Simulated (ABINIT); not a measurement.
# Bands of NaHF₂ along high-symmetry lines

NaHF₂, trigonal, space group R3̄m (No. 166), with a = 3.474 Å and c = 13.750 Å. The plot shows bands taken from a PBEsol calculation by ABINIT (a plane-wave cutoff of 1034 eV). Dots are the computed points. Zero is the top of the valence band.

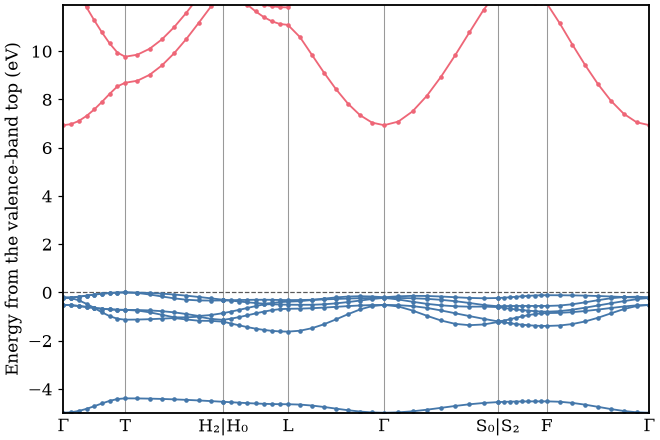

**Where on the path does the valence band peak?** At T.

**Where is the bottom of the conduction band?** At Γ.

**Is the gap on this path direct, and how large is it?** Indirect, 6.93 eV; the smallest vertical gap is 7.13 eV.

Gaps from PBEsol tend to fall short of measured ones, often by a third or more.

Measured cost of this study's runs, whether or not they are used above (ABINIT, PBEsol, NaHF2, 4 atoms, cutoff 38 Ha), all on 4 MPI ranks of Arm Neoverse V1, shared host:

| run | k-mesh | wall time |
| --- | --- | --- |
| SCF | 8×8×8 | 72 s |
| bands | – | 23 s |

Each time is that of one step. Some steps read the files of earlier runs, which need not all be listed here.
